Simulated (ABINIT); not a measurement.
**Dielectric function and optical constants of CaS (Oldhamite)**

Wanted: where CaS (Oldhamite) starts to absorb, how strongly, and its refractive index. The cell comes from an older database entry, whose edges can differ from later determinations, mostly by under a per cent.

Main program and level: ABINIT 10.8.3; DFT, PBE, plane waves with norm-conserving potentials (PseudoDojo), scalar-relativistic, independent-particle linear optical response without local fields.

The database entry behind the starting cell differs from later determinations by our own check (0.1 to 0.3 % short, probably kX units), so it need not match the best structure at ambient conditions.

## Step 1: The structure

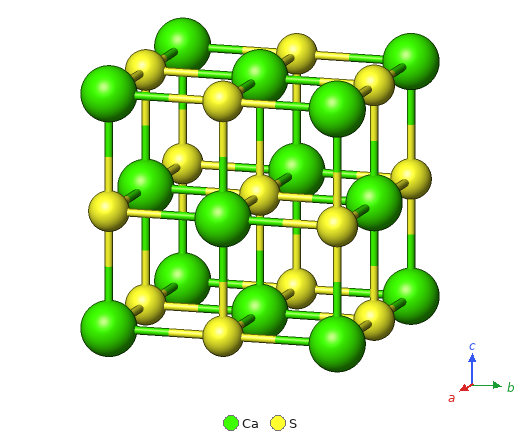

Start, viewed slightly off an axis; calcium green, sulfur yellow. This picture shows the conventional cell, with its axes. Some periodic images of atoms are drawn too.

## Step 2: Ground state, bands and velocity matrix elements

The self-consistent density comes first; it also tells whether there is a gap, which decides the occupations and the need for a Drude term.

This step: DFT, PBE, plane waves with norm-conserving potentials (PseudoDojo), scalar-relativistic, ground state, bands at fixed density and velocity matrix elements (ABINIT 10.8.3).

Contents of run.abi:

```
# ground state, bands on a dense mesh, and the derivatives d/dk of the wave functions
ndtset 3

ngkpt1 7 7 7
shiftk1 0.0 0.0 0.0
tolvrs1 1.0d-12
nband1 12
prtden1 1

iscf2 -2
getden2 1
ngkpt2 11 11 11
shiftk2 0.0 0.0 0.0
kptopt2 1
nband2 32
nbdbuf2 4
tolwfr2 1.0d-14

optdriver3 8
wfk_task3 "wfk_ddk"
prtevk3 1
getwfk3 2
getden3 1
iscf3 -2
ngkpt3 11 11 11
shiftk3 0.0 0.0 0.0
kptopt3 1
nband3 32

nshiftk 1
occopt 3
tsmear 0.001837
ecut 35.0
nstep 80
iomode 3
chksymbreak 0
chkprim 0
chksymtnons 0
acell 3*1.0 Angstrom
rprim
  0.000000000000 2.843000000000 2.843000000000
  2.843000000000 0.000000000000 2.843000000000
  2.843000000000 2.843000000000 0.000000000000
natom 2
ntypat 2
znucl 20 16
typat 1 2
xred
  0.000000000000 0.000000000000 0.000000000000
  0.500000000000 0.500000000000 0.500000000000
pseudos "Ca.upf, S.upf"
```

Launch:

```sh
mpirun -n 4 abinit run.abi
```

Numbers of over 12 decimals in the logs are rounded to 6 here.

The log of the run:

```text
DATASET    1 : space group Fm -3 m (#225); Bravais cF (face-center cubic)
 DATASET    2 : space group Fm -3 m (#225); Bravais cF (face-center cubic)
 DATASET    3 : space group Fm -3 m (#225); Bravais cF (face-center cubic)
            ngfft          45      45      45
                         0.06997    0.06997    0.06997    0.03499    0.01749    0.06997
                         0.06997    0.03499    0.01749    0.03499    0.06997    0.13994
                         0.00451    0.01803    0.01803    0.01803    0.01803    0.01803
                         0.01803    0.01803    0.01803    0.00902    0.00451    0.01803
                         0.01803    0.01803    0.01803    0.01803    0.01803    0.00902
                         0.00451    0.01803    0.01803    0.01803    0.01803    0.00902
                         0.00451    0.01803    0.01803    0.00902    0.00451    0.00902
                         0.01803    0.03606    0.03606    0.03606    0.01803    0.03606
                         0.03606    0.03606    0.03606    0.01803    0.01803    0.03606
                         0.00451    0.01803    0.01803    0.01803    0.01803    0.01803
                         0.01803    0.01803    0.01803    0.00902    0.00451    0.01803
                         0.01803    0.01803    0.01803    0.01803    0.01803    0.00902
                         0.00451    0.01803    0.01803    0.01803    0.01803    0.00902
                         0.00451    0.01803    0.01803    0.00902    0.00451    0.00902
                         0.01803    0.03606    0.03606    0.03606    0.01803    0.03606
                         0.03606    0.03606    0.03606    0.01803    0.01803    0.03606
== DATASET  1 ==================================================================
 Real(R)+Recip(G) space primitive vectors, cartesian coordinates (Bohr,Bohr^-1):
 R(1)=  0.0000000  5.3724914  5.3724914  G(1)= -0.0930667  0.0930667  0.0930667
 R(2)=  5.3724914  0.0000000  5.3724914  G(2)=  0.0930667 -0.0930667  0.0930667
 R(3)=  5.3724914  5.3724914  0.0000000  G(3)=  0.0930667  0.0930667 -0.0930667
 Unit cell volume ucvol=  3.1013957E+02 bohr^3
 Angles (23,13,12)=  6.00000000E+01  6.00000000E+01  6.00000000E+01 degrees
 getcut: wavevector=  0.0000  0.0000  0.0000  ngfft=  45  45  45
     iter   Etot(hartree)      deltaE(h)  residm     vres2
 ETOT  1  -49.875720900449    -4.988E+01 5.674E-02 1.380E+02
 ETOT  2  -49.904392143246    -2.867E-02 2.231E-02 3.892E+01
 ETOT  3  -49.908405706811    -4.014E-03 9.972E-03 2.286E-01
 ETOT  4  -49.908435426536    -2.972E-05 4.108E-03 5.936E-03
 ETOT  5  -49.908436245784    -8.192E-07 4.138E-03 8.579E-04
 ETOT  6  -49.908436313935    -6.815E-08 1.699E-03 2.093E-05
 ETOT  7  -49.908436315688    -1.753E-09 1.937E-03 7.394E-07
 ETOT  8  -49.908436315769    -8.122E-11 1.307E-03 3.239E-08
 ETOT  9  -49.908436315773    -4.405E-12 1.257E-03 3.844E-10
 ETOT 10  -49.908436315776    -2.316E-12 1.118E-03 3.546E-11
 ETOT 11  -49.908436315774     1.606E-12 1.041E-03 2.404E-12
 ETOT 12  -49.908436315775    -1.499E-12 2.857E-04 2.355E-14
 At SCF step   12       vres2   =  2.36E-14 < tolvrs=  1.00E-12 =>converged.
 Cartesian components of stress tensor (hartree/bohr^3)
  sigma(1 1)= -2.48177047E-05  sigma(3 2)=  0.00000000E+00
  sigma(2 2)= -2.48177047E-05  sigma(3 1)=  0.00000000E+00
  sigma(3 3)= -2.48177047E-05  sigma(2 1)=  0.00000000E+00
 Mean square residual over all n,k,spin=   51.720E-07; max=  28.573E-05
 Fermi (or HOMO) energy (hartree) =   0.19864   Average Vxc (hartree)=  -0.34626
 Eigenvalues (hartree) for nkpt=  20  k points:
 kpt#   1, nband= 12, wtk=  0.00292, kpt=  0.0000  0.0000  0.0000 (reduced coord)
  -1.28622   -0.58694   -0.58694   -0.58694   -0.26165    0.15491    0.15491    0.15491
   0.30790    0.30790    0.30809    0.30862
   2.00000    2.00000    2.00000    2.00000    2.00000    2.00000    2.00000    2.00000
   0.00000    0.00000    0.00000    0.00000
kinetic             :  1.72042100371534E+01
hartree             :  9.41927615308519E+00
xc                  : -1.05866610053141E+01
Ewald energy        : -3.51005304371926E+01
psp_core            :  1.10159098579617E+00
local_psp           : -3.67447780366615E+01
non_local_psp       :  4.79845598735807E+00
internal            : -4.99084363157754E+01
'-kT*entropy'       : -6.98840880936255E-14
total_energy        : -4.99084363157755E+01
total_energy_eV     : -1.35807773752151E+03
 Cartesian components of stress tensor (hartree/bohr^3)
  sigma(1 1)= -2.48177047E-05  sigma(3 2)=  0.00000000E+00
  sigma(2 2)= -2.48177047E-05  sigma(3 1)=  0.00000000E+00
  sigma(3 3)= -2.48177047E-05  sigma(2 1)=  0.00000000E+00
-Cartesian components of stress tensor (GPa)         [Pressure=  7.3016E-01 GPa]
== DATASET  2 ==================================================================
 Real(R)+Recip(G) space primitive vectors, cartesian coordinates (Bohr,Bohr^-1):
 R(1)=  0.0000000  5.3724914  5.3724914  G(1)= -0.0930667  0.0930667  0.0930667
 R(2)=  5.3724914  0.0000000  5.3724914  G(2)=  0.0930667 -0.0930667  0.0930667
 R(3)=  5.3724914  5.3724914  0.0000000  G(3)=  0.0930667  0.0930667 -0.0930667
 Unit cell volume ucvol=  3.1013957E+02 bohr^3
 Angles (23,13,12)=  6.00000000E+01  6.00000000E+01  6.00000000E+01 degrees
 getcut: wavevector=  0.0000  0.0000  0.0000  ngfft=  45  45  45
 Mean square residual over all n,k,spin=   49.472E-16; max=  99.947E-16
 Eigenvalues (hartree) for nkpt=  56  k points:
 kpt#   1, nband= 32, wtk=  0.00075, kpt=  0.0000  0.0000  0.0000 (reduced coord)
  -1.28622   -0.58694   -0.58694   -0.58694   -0.26165    0.15491    0.15491    0.15491
   0.30790    0.30790    0.30790    0.30861    0.32964    0.32964    0.55438    0.63425
   0.63425    0.63425    0.74119    0.74119    0.77014    0.77014    0.77014    1.04010
   1.09510    1.09510    1.09510    1.12664    1.12664    1.12664    1.15134    1.15134
== DATASET  3 ==================================================================
            ngfft          45      45      45
[...]
0.03606    0.03606    0.03606    0.01803    0.01803    0.03606
                         0.00451    0.01803    0.01803    0.01803    0.01803    0.01803
                         0.01803    0.01803    0.01803    0.00902    0.00451    0.01803
                         0.01803    0.01803    0.01803    0.01803    0.01803    0.00902
                         0.00451    0.01803    0.01803    0.01803    0.01803    0.00902
                         0.00451    0.01803    0.01803    0.00902    0.00451    0.00902
                         0.01803    0.03606    0.03606    0.03606    0.01803    0.03606
                         0.03606    0.03606    0.03606    0.01803    0.01803    0.03606
[shortened to cell, iterations, levels, energies and stress; the echo of variables, forces, comments, warnings and credits are left out]
```

The job ended after 26 s (4 MPI ranks of AMD EPYC 9R45, shared host; peak memory 0.13 GiB).

Read-outs, printed or worked out from the files:

```
total energy           : -49.91 Ha
gap on the k-mesh      : 2.381 eV
direct gap on the mesh : 3.182 eV
```

There is a gap, 2.38 eV on this mesh (points off the mesh can give less), so no carriers' term is needed.

## Step 3: Optical response

With the density converged, the vertical transitions are summed over the zone.

This step: DFT, PBE, plane waves with norm-conserving potentials (PseudoDojo), scalar-relativistic, independent-particle linear optical response without local fields (ABINIT 10.8.3).

Contents of optic.abi:

```
&FILES
 ddkfile_1 = 'runo_DS3_1_EVK.nc',
 ddkfile_2 = 'runo_DS3_2_EVK.nc',
 ddkfile_3 = 'runo_DS3_3_EVK.nc',
 wfkfile = 'runo_DS2_WFK.nc'
/
&PARAMETERS
 broadening = 0.001837,
 domega = 0.0020212,
 maxomega = 0.80849,
 scissor = 0.0,
 tolerance = 0.002,
 nband_sum = 28
/
&COMPUTATIONS
 num_lin_comp = 1,
 lin_comp = 11,
 num_nonlin_comp = 0,
 num_linel_comp = 0,
 num_nonlin2_comp = 0
/
```

Launch:

```sh
optic optic.abi
```

The log of the run:

```text

 OPTIC has originally been developed by
 S. Sharma, J. K. Dewhurst and C. Ambrosch-Draxl, Phys. Rev. B 67, 165332 (2003), and
 S. Sharma and C. Ambrosch-Draxl, Physica Scripta T 109 (2004).

 rprimd(bohr)      =   0.00000   5.37249   5.37249
                       5.37249   0.00000   5.37249
                       5.37249   5.37249   0.00000
 natom             =       2
 nkpt,mband        =      56      32
 ecut              =  35.00000 Ha
 newocc: new Fermi energy is       0.198627 , with nelect=     16.000000, Number of bisection calls: 11
 Fermi level: 5.4049  (eV)

 fermie            =   0.19863 Ha   5.40491 eV
 Scissor shift     =   0.00000 Ha
 Tolerance on closeness to singularities     =   0.00200 Ha
 Smearing factor      =   0.00184 Ha
 Will use the antiresonant approximation (meaning that the antiresonant terms are neglected)
 Will not perform the bands decomposition
 linear coeffs to be calculated :
 11
 non-linear coeffs to be calculated :

 electronic part of electro-optic coeffs to be calculated :

 non-linear coeffs (V2) to be calculated :

 linear optic matrix elements will be printed :0
 optic : Call pmat2cart
 No scissor shift to be applied. Returning to main optic routine.
 optic : Call linopt
  linopt            1           1
 calculated the component:           1           1   of dielectric function
  with broadening:         (0.000000,1.83700000000000009E-003)
 and scissors shift:   0.000000
 energy window:   66.153862      eV   2.431110      Ha
 optic : Call nlinopt
 optic : Call linelop
 optic : Call nonlinopt

================================================================================

 Calculation completed.
-
program: optic
version: 10.8.3
start_datetime:
end_datetime:
overall_cpu_time:           0.1
overall_wall_time:           0.1
mpi_procs: 1
omp_threads: 1
...
```

Wall time 0.66 s (1 thread); peak memory 0.05 GiB.

Read-outs, printed or worked out from the files:

- electronic dielectric constant ε∞, mean over x, y and z (by symmetry where fewer were run): 5.461
- centre of weight of the strongest loss peak in the window: 17.27 eV

The Im ε, E ∥ x has structure finer than the step of the table below, so its rows give means over 1 eV, whole bins alone (the curve runs from 0.0550 to 21.9 eV). Peaks (eV: height): 4.6: 7.51, 5.0: 7.45, 5.2: 7.87, 5.8: 10.0, 6.5: 9.83, 7.4: 8.84, 7.8: 8.34.

Sum at mesh points, not converged in k; values under the direct gap are tails of Lorentzian lines. Im ε, E ∥ x against photon energy; means over each step:

```csv
photon energy (eV),"Im ε, E ∥ x"
1,0.0156
2,0.0458
3,0.774
4,4.35
5,6.50
6,7.00
7,7.22
8,5.55
9,3.05
10,1.55
11,1.91
12,2.13
13,1.09
14,0.907
15,0.604
16,0.512
17,0.435
18,0.178
19,0.171
20,0.115
21,0.0907
```

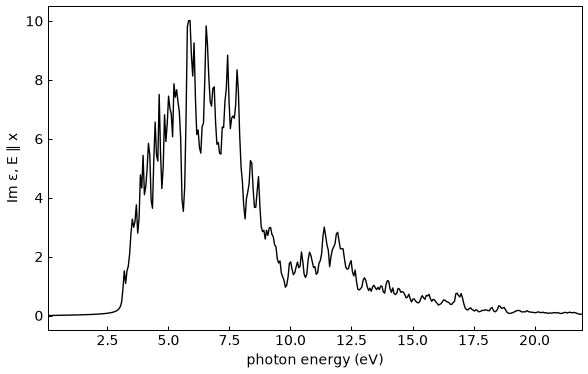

Im ε, E ∥ x, plotted against photon energy.

The reflectivity at normal incidence, E ∥ x has structure finer than the step of the table below, so its rows give means over 1 eV, whole bins alone (the curve runs from 0.0550 to 21.9 eV). Peaks (eV: height): 6.6: 38.6, 8.0: 51.1, 8.5: 46.6, 8.7: 49.2, 9.6: 51.4, 12.2: 37.6, 12.8: 46.1.

Sum at mesh points, not converged in k. Reflectivity at normal incidence, E ∥ x against photon energy; means over each step:

```csv
photon energy (eV),"reflectivity at normal incidence, E ∥ x (%)"
1,16.5
2,18.2
3,23.0
4,27.0
5,29.1
6,30.4
7,34.2
8,40.8
9,42.7
10,30.2
11,18.6
12,28.7
13,33.3
14,24.7
15,23.1
16,15.8
17,16.5
18,5.93
19,2.93
20,0.876
21,0.161
```

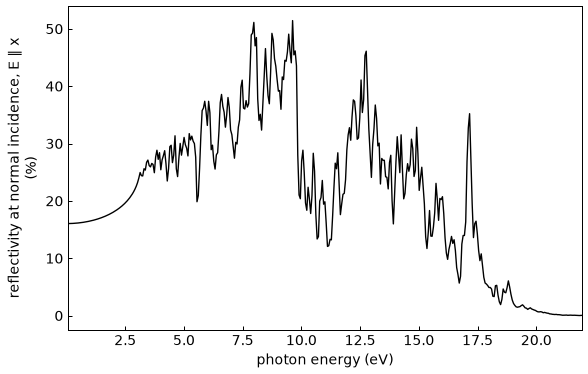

Reflectivity at normal incidence, E ∥ x against photon energy.

The loss function −Im 1/ε at q → 0, E ∥ x has structure finer than the step of the table below, so its rows give means over 1 eV, whole bins alone (the curve runs from 0.0550 to 21.9 eV). Peaks (eV: height): 15.2: 2.32, 16.1: 2.64, 17.2: 4.86, 18.8: 1.13.

Sum at mesh points, not converged in k; values under the direct gap are tails of Lorentzian lines. Loss function −Im 1/ε at q → 0, E ∥ x against energy loss; means over each step:

```csv
energy loss (eV),"loss function −Im 1/ε at q → 0, E ∥ x"
1,4.9e-4
2,0.00117
3,0.00965
4,0.0515
5,0.0849
6,0.108
7,0.137
8,0.169
9,0.242
10,0.540
11,0.528
12,0.428
13,0.727
14,1.03
15,1.60
16,1.87
17,2.20
18,1.05
19,0.561
20,0.228
21,0.113
```

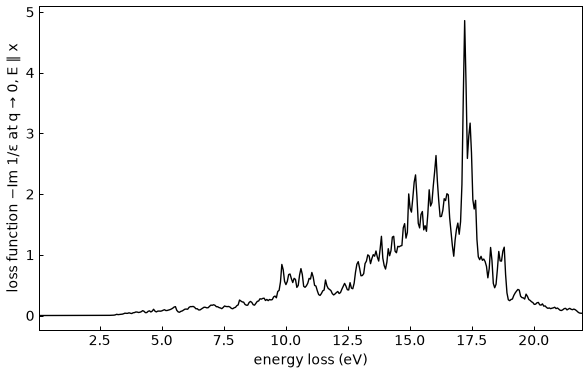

Loss function −Im 1/ε at q → 0, E ∥ x against energy loss.

Optical constants at common wavelengths, from n + ik = √ε:

```csv
wavelength (nm),n,k,R (%),1/α
1550,2.36,0.002,16.3,50 µm
633,2.47,0.008,18.0,6.1 µm
532,2.55,0.012,19.0,3.5 µm
450,2.69,0.023,20.9,1.6 µm
308,2.85,0.729,25.8,34 nm
248,2.86,1.284,30.9,15 nm
193,2.41,1.351,28.3,11 nm
```

Below the direct gap, k and the depth come from the tails of the Lorentzian lines, not from transitions.

Rows near the edge hang on the gap, which this functional as a rule makes too small, and phonon-assisted absorption is left out.

## Step 4: Outcome

| Property | Result |
| --- | --- |
| electronic dielectric constant ε∞, mean over x, y and z (by symmetry where fewer were run) (independent particles) | 5.46 |
| centre of weight of the strongest loss peak in the window, first axis | 17.3 eV |

At this level (PBE, independent particles) CaS has ε∞ = 5.46 and n = 2.36 at 1550 nm. On the mesh the gap is 2.38 eV and the least direct gap 3.18 eV, so on this mesh the band edges lie at different points. Excitons and phonon-assisted transitions are missing, and so are local fields; PBE gaps are as a rule too small, which pulls the onset down and ε∞ up. The sum runs over mesh points 0.17 Å⁻¹ apart with no interpolation, so peaks are partly noise of the mesh and static values carry its error. Besides steps told in other documents, this task had 1 run with a known fault of program or setting; those not told in a step above aren't shown.

[Logs are printed without paths, hosts, clocks, repeated set-up lines and the standing remarks that a program may print on its own settings, such as how far it seeks lower states.]

[Hosts, paths, dates, database ids (printed as entryN), source tags and the programs' standing remarks are cut or masked in the printed files.]
